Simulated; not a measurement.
# Which axis? Three views of TaAl₃

TaAl₃ in the tetragonal space group I4/mmm, with a = 3.796 Å and c = 8.441 Å. Cell and atoms were relaxed with LDA.

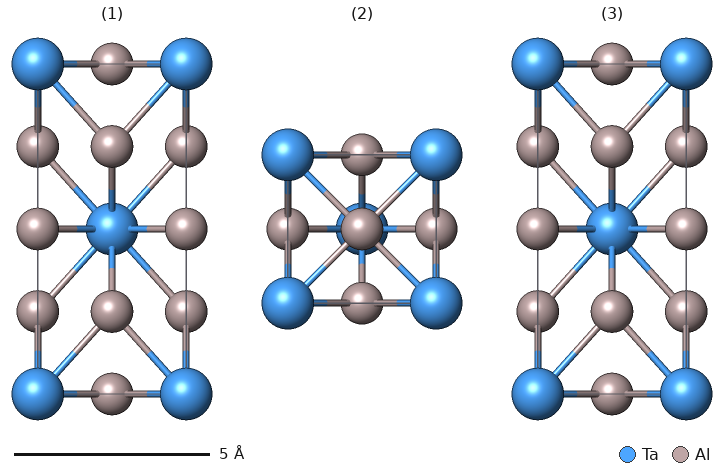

## Read from the plot

1. Which panel looks down c?

## Answers

1. Panel (2). Down c the outline of a tetragonal cell is a square, 3.80 Å on a side. The other two show rectangles of 3.80 by 8.44 Å.

Atoms that lie behind one another merge in such a view: the 23 balls drawn show at 15 places down a, 15 places down b and 9 places down c.

The run says nothing on whether this crystal structure is the stable one.

Run time: 19 s on 1 thread of AMD EPYC 9R45 (Zen 5), shared host (cell relaxation, LDA, TaAl3, 4 atoms, k-mesh 14×14×14, cutoff 420 eV).
